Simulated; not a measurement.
# The vacancy V_Cs in CsHgF3 (Pm-3m) at charge +1, part 2 of 3

One charge state (+1) of a vacancy in CsHgF3 (Pm-3m), run in a cell of 40 host atoms with 1 Cs taken out.

Plane-wave PAW DFT, PBEsol; relaxation and single points of a defect supercell at fixed charge in a uniform background.

So far. Step 2 (Relaxation, PBEsol): After 60 cycles the residual stands at 0.27, against 0.75 at cycle 31 and a least value of 0.092. The cap of 60 cycles in the input ended the loop.

## Step 3: Relaxation

Level of this step: plane-wave PAW DFT, PBEsol; relaxation of all atoms of a defect supercell at fixed charge in a uniform background.

Each atom starts 0.08 Å or so off its site in a random direction: a symmetric start keeps its symmetry, and would miss off-centre moves and Jahn–Teller distortions. Forces are taken at the zone centre alone. The cell holds 1 electron fewer than the neutral one, with a uniform background that keeps it neutral on the whole. The moment is locked at 2 μB to get this spin state; other moments, where tried, are runs of their own.

Run again with a Fermi–Dirac width of 0.01 eV in place of fixed occupations.

Contents of qp1_M2.relax_smeared/input.yaml:

```yaml
crystal:
  lattice:
    - [9.1429157, 0.0, 0.0]
    - [0.0, 9.1429157, 0.0]
    - [0.0, 0.0, 9.1429157]
  atoms:
    - { symbol: Cs, position: [0.0, 0.0, 0.0] }
    - { symbol: Hg, position: [0.25, 0.25, 0.25] }
    - { symbol: F, position: [0.0, 0.25, 0.25] }
    - { symbol: F, position: [0.25, 0.25, 0.0] }
    - { symbol: F, position: [0.25, 0.0, 0.25] }
    - { symbol: Cs, position: [0.0, 0.0, 0.5] }
    - { symbol: Hg, position: [0.25, 0.25, 0.75] }
    - { symbol: F, position: [0.0, 0.25, 0.75] }
    - { symbol: F, position: [0.25, 0.25, 0.5] }
    - { symbol: F, position: [0.25, 0.0, 0.75] }
    - { symbol: Cs, position: [0.0, 0.5, 0.0] }
    - { symbol: Hg, position: [0.25, 0.75, 0.25] }
    - { symbol: F, position: [0.0, 0.75, 0.25] }
    - { symbol: F, position: [0.25, 0.75, 0.0] }
    - { symbol: F, position: [0.25, 0.5, 0.25] }
    - { symbol: Cs, position: [0.0, 0.5, 0.5] }
    - { symbol: Hg, position: [0.25, 0.75, 0.75] }
    - { symbol: F, position: [0.0, 0.75, 0.75] }
    - { symbol: F, position: [0.25, 0.75, 0.5] }
    - { symbol: F, position: [0.25, 0.5, 0.75] }
    - { symbol: Cs, position: [0.5, 0.0, 0.0] }
    - { symbol: Hg, position: [0.75, 0.25, 0.25] }
    - { symbol: F, position: [0.5, 0.25, 0.25] }
    - { symbol: F, position: [0.75, 0.25, 0.0] }
    - { symbol: F, position: [0.75, 0.0, 0.25] }
    - { symbol: Cs, position: [0.5, 0.0, 0.5] }
    - { symbol: Hg, position: [0.75, 0.25, 0.75] }
    - { symbol: F, position: [0.5, 0.25, 0.75] }
    - { symbol: F, position: [0.75, 0.25, 0.5] }
    - { symbol: F, position: [0.75, 0.0, 0.75] }
    - { symbol: Cs, position: [0.5, 0.5, 0.0] }
    - { symbol: Hg, position: [0.75, 0.75, 0.25] }
    - { symbol: F, position: [0.5, 0.75, 0.25] }
    - { symbol: F, position: [0.75, 0.75, 0.0] }
    - { symbol: F, position: [0.75, 0.5, 0.25] }
    - { symbol: Hg, position: [0.75, 0.75, 0.75] }
    - { symbol: F, position: [0.5, 0.75, 0.75] }
    - { symbol: F, position: [0.75, 0.75, 0.5] }
    - { symbol: F, position: [0.75, 0.5, 0.75] }
  host:
    repeats: [2, 2, 2]
    atoms:
      - { symbol: Cs, position: [0.0, 0.0, 0.0] }
      - { symbol: Hg, position: [0.5, 0.5, 0.5] }
      - { symbol: F, position: [0.0, 0.5, 0.5] }
      - { symbol: F, position: [0.5, 0.5, 0.0] }
      - { symbol: F, position: [0.5, 0.0, 0.5] }
total_charge: 1
basis:
  ecutwfc: 420
  xc_grid: 2
hamiltonian:
  xc: pbesol
kpoints:
  mp_grid: { grid: [1, 1, 1] }
magnetization:
  spin_polarized: true
  initial_magnetization: 2
  spin_locking: { lock_magnetization: hard }
scf:
  occupations: { method: fermi_dirac, width: 0.01 }
  max_iter: 60
output:
  forces: true
  charged_corrections:
    epsilon: 3.33
    static_epsilon: 15.26
    defect_position: [0.5, 0.5, 0.5]
relax:
  f_tol: 0.01
  max_steps: 80
  random_displacement: { amplitude: 0.08, seed: 7925 }
checkpoint:
  write: "../qp1_M2.relax_smeared.run"
  compress: false
  write_wavefunctions: true
  write_every: 100000
```

Started as:

```
dft run input.yaml --threads 4 --pin off --max-ram 6594MiB --backend cpu --events-out ev --progress --plain --runs-dir out
```

Numbers of over 12 decimals in the logs are rounded to 6 here.

The log of the run:

```text
[...]
Crystal: 39 atoms, lattice volume = 764.283 Å³
Basis set: ecut = 420 eV, 14939 PW (Γ), exchange–correlation on 128×128×128 points (8 copies of the dense FFT grid, shifted against one another)
Bands: 236, of which v1, the nominal top of the filled ones, is band 195 counted from 1 (194 counted from 0)
Symmetry: 1 space group operations
k-points: 1
[...]
Starting moments: Σ|m| = 2 μB on 39 of 39 sites
[...]
SCF iter   1: F=—  HF=-167735.844422 eV  |F-HF|=—  |Δ(HF+E_count)|=         —  Δρ=1.03e-1 (↑9.65e-2 ↓1.03e-1)  dr2=2.72e2  dr2_m=2.93e-1  M=2.000 μB ∫|m|=2.141 μB  β_m=0.30  ethr=3.10e-3  ⟨swp⟩=6.0  Hψ=1770  notcnv=0  defer=46
[...]
SCF iter  34: F=-167667.380626 eV  HF=-167667.380626 eV  |F-HF|=2.00e-7  |Δ(HF+E_count)|=   1.46e-7  Δρ=2.90e-6 (↑1.23e-6 ↓2.90e-6)  dr2=1.34e-7  dr2_m=1.09e-8  M=2.000 μB ∫|m|=2.291 μB  ethr=1.24e-10  ⟨swp⟩=2.0  Hψ=872  notcnv=0
SCF 1 converged in 34 iterations: F = -167667.380626 eV  dr2 = 1.34e-7
[...]
relax step   1: F+E_penalty+E_count = -167667.38062603 eV  Δ(F+E_penalty+E_count) = +0.000e0 eV  max|allowed force component| = 1.165e0 eV/Å  Δτ_max = 0.0000 Å  (34 SCF iters, dr2 threshold 2.50e-6 eV, accepted)
[... the SCF cycles and remarks between the steps are left out from here to the last step ...]
relax step   2: F+E_penalty+E_count = -167668.05346260 eV  Δ(F+E_penalty+E_count) = -6.728e-1 eV  max|allowed force component| = 4.320e-1 eV/Å  Δτ_max = 0.1950 Å  (24 SCF iters, dr2 threshold 8.48e-5 eV, accepted)
relax step   3: F+E_penalty+E_count = -167668.57630046 eV  Δ(F+E_penalty+E_count) = -5.228e-1 eV  max|allowed force component| = 4.547e-1 eV/Å  Δτ_max = 0.2000 Å  (20 SCF iters, dr2 threshold 1.17e-5 eV, accepted)
relax step   4: F+E_penalty+E_count = -167668.73886373 eV  Δ(F+E_penalty+E_count) = -1.626e-1 eV  max|allowed force component| = 2.335e-1 eV/Å  Δτ_max = 0.1672 Å  (14 SCF iters, dr2 threshold 2.85e-5 eV, accepted)
relax step   5: F+E_penalty+E_count = -167668.74645187 eV  Δ(F+E_penalty+E_count) = -7.588e-3 eV  max|allowed force component| = 1.856e-1 eV/Å  Δτ_max = 0.0239 Å  (17 SCF iters, dr2 threshold 1.44e-5 eV, accepted)
relax step   6: F+E_penalty+E_count = -167668.77427573 eV  Δ(F+E_penalty+E_count) = -2.782e-2 eV  max|allowed force component| = 4.224e-2 eV/Å  Δτ_max = 0.1081 Å  (18 SCF iters, dr2 threshold 9.08e-6 eV, accepted)
relax step   7: F+E_penalty+E_count = -167668.77967485 eV  Δ(F+E_penalty+E_count) = -5.399e-3 eV  max|allowed force component| = 1.863e-2 eV/Å  Δτ_max = 0.0568 Å  (19 SCF iters, dr2 threshold 1.11e-7 eV, accepted)
relax step   8: F+E_penalty+E_count = -167668.78022361 eV  Δ(F+E_penalty+E_count) = -5.488e-4 eV  max|allowed force component| = 2.482e-2 eV/Å  Δτ_max = 0.0371 Å  (18 SCF iters, accepted)
relax step   9: F+E_penalty+E_count = -167668.78010939 eV  Δ(F+E_penalty+E_count) = +1.142e-4 eV  max|allowed force component| = 3.372e-2 eV/Å  Δτ_max = 0.0126 Å  (15 SCF iters, dr2 threshold 1.20e-7 eV, rejected (line search))
SCF iter   1: F=—  HF=-167668.780448 eV  |F-HF|=—  |Δ(HF+E_count)|=         —  Δρ=1.20e-3 (↑6.24e-4 ↓1.20e-3)  dr2=1.42e-2  dr2_m=1.47e-3  M=2.000 μB ∫|m|=2.340 μB  β_m=0.30  ethr=1.38e-5  ⟨swp⟩=4.0  Hψ=1098  notcnv=0  defer=66
[...]
SCF iter  15: F=-167668.780691 eV  HF=-167668.780691 eV  |F-HF|=2.18e-9  |Δ(HF+E_count)|=   6.17e-9  Δρ=9.47e-7 (↑7.05e-7 ↓9.47e-7)  dr2=8.05e-9  dr2_m=8.02e-10  M=2.000 μB ∫|m|=2.339 μB  ethr=2.56e-11  ⟨swp⟩=2.0  Hψ=870  notcnv=0
SCF 10 converged in 15 iterations: F = -167668.780691 eV  dr2 = 8.05e-9
relax step  10: F+E_penalty+E_count = -167668.78069081 eV  Δ(F+E_penalty+E_count) = -4.672e-4 eV  max|allowed force component| = 9.081e-3 eV/Å  Δτ_max = 0.0063 Å  (15 SCF iters, accepted)
NSCF: frozen V_eff on 1 k-points
the band table was solved once a step of the walk had ended and its energy, with any forces and stress, was formed, with the checks that follow a solve (1890 applications of the Hamiltonian). They found nothing against the state; [...]
SCF converged after 15 iterations
Stability checked in part: among states of this total moment the steps that led to this state did not find it unstable. No probe was made; neither looks for a lower state of another moment (fixed_total_moment; see scf.lower_state_search)
Magnetization: 2.0000 μB (196.0000 up, 194.0000 down)
Absolute magnetization: 2.3388 μB (∫|ρ↑−ρ↓|, with the PAW one-centre terms)
[...]
Per-site moments (μB) at R_I (Å): [(-0.000470545, 1.336272), (0.090597, 0.890293), (0.052844, 0.898224), [... 36 left out ...]
Free energy (F): -167668.780691 eV
[...]
Internal energy: -167668.772691 eV  (E = F + TS)
E sigma→0 (E₀):  -167668.776691 eV
Entropy (-TS):   -0.008000 eV (-0.205 meV/atom)
Fermi energy:    4.888253 (↑ 5.401319, ↓ 4.888253) eV
[...]
--- Forces (eV/Å), atoms counted from 1 ---
  atom   1  Cs    -0.00052412     0.00055388     0.00105375
  atom   2  Hg    -0.00072581     0.00406115    -0.00050432
  atom   3  F     -0.00739104    -0.00055515     0.00010278
  atom   4  F     -0.00098293    -0.00072017     0.00413298
  atom   5  F      0.00022576    -0.00449167     0.00137720
  atom   6  Cs    -0.00178631    -0.00035888    -0.00024698
  atom   7  Hg     0.00021983     0.00049971    -0.00318297
  atom   8  F      0.00908092    -0.00022803     0.00007175
  atom   9  F      0.00002977    -0.00056846    -0.00345457
  atom  10  F     -0.00121853     0.00425705    -0.00077254
  atom  11  Cs     0.00013566    -0.00048690     0.00021009
  atom  12  Hg     0.00090681    -0.00203086     0.00179888
  atom  13  F      0.00359363    -0.00005661     0.00045962
  atom  14  F     -0.00240691     0.00034114    -0.00364135
  atom  15  F      0.00046209     0.00341590    -0.00001789
  atom  16  Cs    -0.00067985     0.00065455    -0.00042629
  atom  17  Hg     0.00054410    -0.00545517     0.00056884
  atom  18  F     -0.00715754    -0.00028267    -0.00082594
  atom  19  F      0.00192240    -0.00022695     0.00503222
  atom  20  F     -0.00086802     0.00071239     0.00066883
  atom  21  Cs     0.00098877    -0.00012492     0.00018992
  atom  22  Hg    -0.00038160    -0.00013495    -0.00464985
  atom  23  F      0.00881005    -0.00170751     0.00031302
  atom  24  F      0.00110318    -0.00016912     0.00302868
  atom  25  F     -0.00008163     0.00010843     0.00080469
  atom  26  Cs     0.00061276     0.00002353     0.00040616
  atom  27  Hg    -0.00624686    -0.00173668    -0.00076317
  atom  28  F     -0.00229273     0.00040248    -0.00058892
  atom  29  F      0.00083623     0.00119450     0.00488654
  atom  30  F      0.00033394     0.00084069    -0.00102238
  atom  31  Cs     0.00076470     0.00053263    -0.00061163
  atom  32  Hg     0.00172676    -0.00143589    -0.00024294
  atom  33  F     -0.00485025     0.00053563     0.00092523
  atom  34  F      0.00089767     0.00082908     0.00207169
  atom  35  F     -0.00023677     0.00009458    -0.00071374
  atom  36  Hg    -0.00163455    -0.00213451    -0.00133213
  atom  37  F      0.00683619    -0.00080854    -0.00116063
  atom  38  F      0.00053282     0.00248840    -0.00185083
  atom  39  F     -0.00109086     0.00218439    -0.00208422
  max |Σ_I F_I| component: 1.65e-5 eV/Å
--- Charged-cell corrections in eV (Makov–Payne, q = +1.000 e, ε = 15.260) ---
  F (periodic)     = -167668.780691  (uncorrected; the corrections below are reported, never added to it)
  E_corr1          = +0.146416  (monopole, q²α_M/2εL)
  F Makov-Payne    = -167668.634275  (F + E_corr1; no measured alignment; for a localised charge, not one spread in a band: unchecked)
  no potential alignment in this run, which stands beside a crystal: run the host's input off dft write-host-input, and read the two finished runs by dft place-levels (neither reads a slab, a wire or a sheet, whose cell leaves a vacuum)
--- Band table (eV) ---
[...]
--- Relaxed structure (10 steps of the walk, 9 accepted, 0 SCFs on fresh bases) ---
  F+E_penalty+E_count = -167668.78069081 eV   max|allowed force component| = 9.081e-3 eV/Å
  atoms:
    - { symbol: Cs, position: [0.000239, 0.000555, -0.001267] }
    - { symbol: Hg, position: [0.252587, 0.252817, 0.250280] }
    - { symbol: F, position: [0.014437, 0.250175, 0.250379] }
    - { symbol: F, position: [0.250853, 0.250912, -0.027786] }
    - { symbol: F, position: [0.250072, 0.011335, 0.250029] }
    - { symbol: Cs, position: [0.000291, 0.000605, 0.498811] }
    - { symbol: Hg, position: [0.251919, 0.252293, 0.746400] }
    - { symbol: F, position: [-0.014369, 0.250173, 0.747224] }
    - { symbol: F, position: [0.243081, 0.243582, 0.521917] }
    - { symbol: F, position: [0.250216, -0.009761, 0.747490] }
    - { symbol: Cs, position: [0.000291, 0.500659, -0.001151] }
    - { symbol: Hg, position: [0.251861, 0.748984, 0.251180] }
    - { symbol: F, position: [-0.014033, 0.751061, 0.250226] }
    - { symbol: F, position: [0.251058, 0.750327, 0.025380] }
    - { symbol: F, position: [0.239996, 0.491326, 0.237889] }
    - { symbol: Cs, position: [0.000236, 0.500561, 0.498847] }
    - { symbol: Hg, position: [0.252711, 0.748442, 0.747314] }
    - { symbol: F, position: [0.014817, 0.751073, 0.747381] }
    - { symbol: F, position: [0.242855, 0.757738, 0.475630] }
    - { symbol: F, position: [0.240161, 0.509617, 0.759703] }
    - { symbol: Cs, position: [0.500382, 0.000615, -0.001187] }
    - { symbol: Hg, position: [0.748714, 0.252254, 0.251226] }
    - { symbol: F, position: [0.488039, 0.241042, 0.238097] }
    - { symbol: F, position: [0.749827, 0.250833, 0.025158] }
    - { symbol: F, position: [0.750543, -0.009651, 0.250145] }
    - { symbol: Cs, position: [0.500420, 0.000584, 0.498792] }
    - { symbol: Hg, position: [0.748042, 0.252784, 0.747391] }
    - { symbol: F, position: [0.513018, 0.240861, 0.759468] }
    - { symbol: F, position: [0.757364, 0.243441, 0.475883] }
    - { symbol: F, position: [0.750603, 0.010475, 0.747494] }
    - { symbol: Cs, position: [0.500397, 0.500578, -0.001090] }
    - { symbol: Hg, position: [0.747987, 0.748380, 0.250322] }
    - { symbol: F, position: [0.512704, 0.760306, 0.238192] }
    - { symbol: F, position: [0.749831, 0.750412, -0.027485] }
    - { symbol: F, position: [0.760672, 0.509468, 0.237917] }
    - { symbol: Hg, position: [0.748820, 0.748900, 0.746471] }
    - { symbol: F, position: [0.487937, 0.760386, 0.759491] }
    - { symbol: F, position: [0.757553, 0.757305, 0.521762] }
    - { symbol: F, position: [0.760789, 0.491938, 0.760123] }
```

Elapsed: 2.2 min, on 4 threads of Arm Neoverse V2, shared host; peak memory 1.4 GiB; 8.5 min of CPU time.

The steps of the relaxation:

| step | energy less that of the first step (eV) | largest force component (eV/Å) |
| --- | --- | --- |
| 1 | 0.0000 | 1.1646 |
| 2 | -0.6728 | 0.4320 |
| 3 | -1.1957 | 0.4547 |
| 4 | -1.3582 | 0.2335 |
| 5 | -1.3658 | 0.1856 |
| 6 | -1.3937 | 0.0422 |
| 7 | -1.3990 | 0.0186 |
| 8 | -1.3996 | 0.0248 |
| 9 | -1.3995 | 0.0337 |
| 10 | -1.4001 | 0.0091 |

Relaxation step 9 was tried and not accepted.

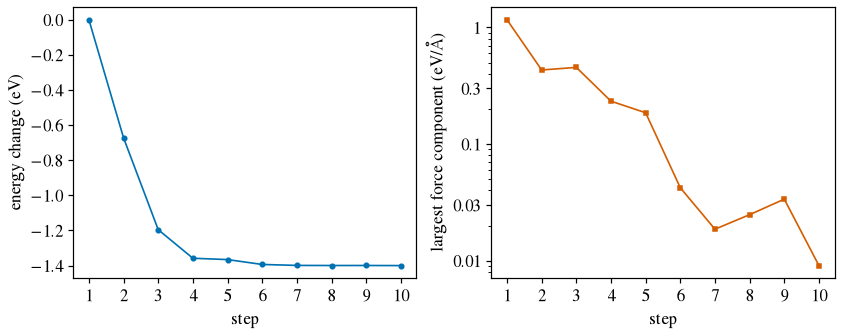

Energy and largest force along the relaxation.

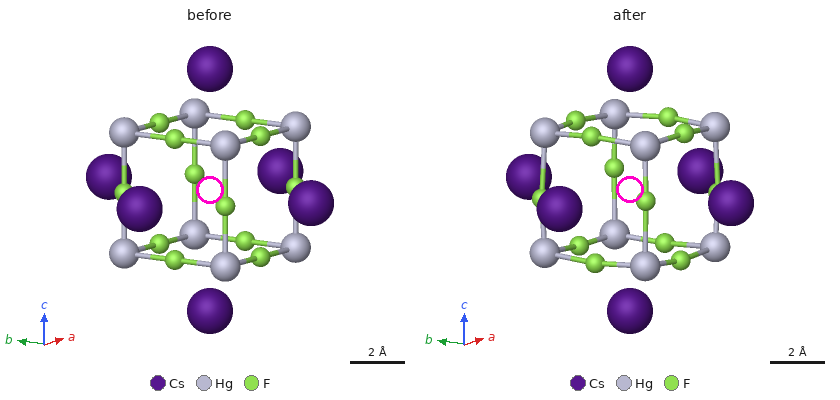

Before and after: the atoms that start within 5 Å of the centre. F4, which moves most, is ringed if it is among them. A ring with no atom in it marks the empty centre.

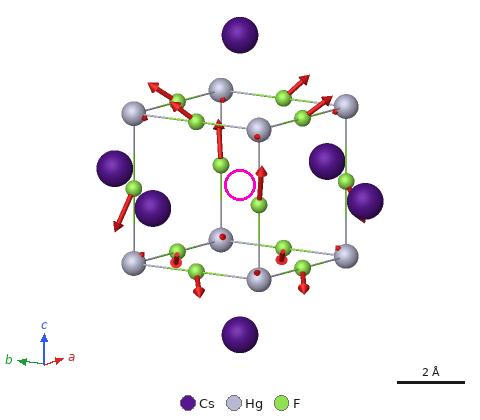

Displacements in the relaxation from the typed sites near the centre, exaggerated, the mean shift taken out; the longest in the cell stands for 0.24 Å. A ring marks the centre wherever it is empty.

The atoms that moved most (Å, from the sites as typed, ahead of the random displacement, the mean shift of all atoms taken out):

| atom | dx | dy | dz | length |
| --- | --- | --- | --- | --- |
| F4 | 0.005 | 0.003 | -0.243 | 0.243 |
| F14 | 0.007 | -0.002 | 0.243 | 0.243 |
| F24 | -0.005 | 0.002 | 0.241 | 0.241 |
| F34 | -0.005 | -0.002 | -0.241 | 0.241 |
| F19 | -0.068 | 0.065 | -0.212 | 0.232 |
| F9 | -0.066 | -0.064 | 0.211 | 0.230 |
| F29 | 0.064 | -0.065 | -0.210 | 0.229 |
| F38 | 0.066 | 0.061 | 0.210 | 0.228 |

The relaxed structure:

```xyz
39
Lattice="9.1429 0.0000 0.0000 0.0000 9.1429 0.0000 0.0000 0.0000 9.1429" Properties=species:S:1:pos:R:3 pbc="T T T"
Cs    0.0022    0.0051   -0.0116
Hg    2.3094    2.3115    2.2883
F     0.1320    2.2873    2.2892
F     2.2935    2.2941   -0.2540
F     2.2864    0.1036    2.2860
Cs    0.0027    0.0055    4.5606
Hg    2.3033    2.3067    6.8243
F    -0.1314    2.2873    6.8318
F     2.2225    2.2270    4.7718
F     2.2877   -0.0892    6.8342
Cs    0.0027    4.5775   -0.0105
Hg    2.3027    6.8479    2.2965
F    -0.1283    6.8669    2.2878
F     2.2954    6.8602    0.2320
F     2.1943    4.4922    2.1750
Cs    0.0022    4.5766    4.5609
Hg    2.3105    6.8429    6.8326
F     0.1355    6.8670    6.8332
F     2.2204    6.9279    4.3486
F     2.1958    4.6594    6.9459
Cs    4.5750    0.0056   -0.0109
Hg    6.8454    2.3063    2.2969
F     4.4621    2.2038    2.1769
F     6.8556    2.2933    0.2300
F     6.8622   -0.0882    2.2871
Cs    4.5753    0.0053    4.5604
Hg    6.8393    2.3112    6.8333
F     4.6905    2.2022    6.9438
F     6.9245    2.2258    4.3510
F     6.8627    0.0958    6.8343
Cs    4.5751    4.5767   -0.0100
Hg    6.8388    6.8424    2.2887
F     4.6876    6.9514    2.1778
F     6.8556    6.8610   -0.2513
F     6.9548    4.6580    2.1753
Hg    6.8464    6.8471    6.8249
F     4.4612    6.9521    6.9440
F     6.9262    6.9240    4.7704
F     6.9558    4.4978    6.9497
```

The largest force component ends at 0.0091 eV/Å, within the tolerance of 0.01 eV/Å. The energy fell by 1.40 eV, counted from the randomly displaced start.

The atoms nearest to the centre after the run:

| atom | distance (Å) |
| --- | --- |
| F9 | 3.325 |
| F29 | 3.330 |
| F38 | 3.335 |
| F19 | 3.336 |
| F28 | 3.355 |
| F20 | 3.360 |
| F37 | 3.363 |
| F39 | 3.369 |
| F23 | 3.369 |
| F15 | 3.376 |
| F33 | 3.377 |
| F35 | 3.381 |

(Continued in part 3 of 3.)

[Logs are printed without paths, hosts, clocks, repeated set-up lines and the standing remarks that a program may print on its own settings, such as how far it seeks lower states.]

[Hosts, paths, dates, database ids (printed as entryN), source tags and the programs' standing remarks are cut or masked in the printed files.]

[A defect's name tells the site on which it was built; relaxed atoms can leave that site.]

[For some hosts the program warned that the k-mesh of the response run may be too coarse for force constants and the static dielectric constant; such warnings are not shown here.]
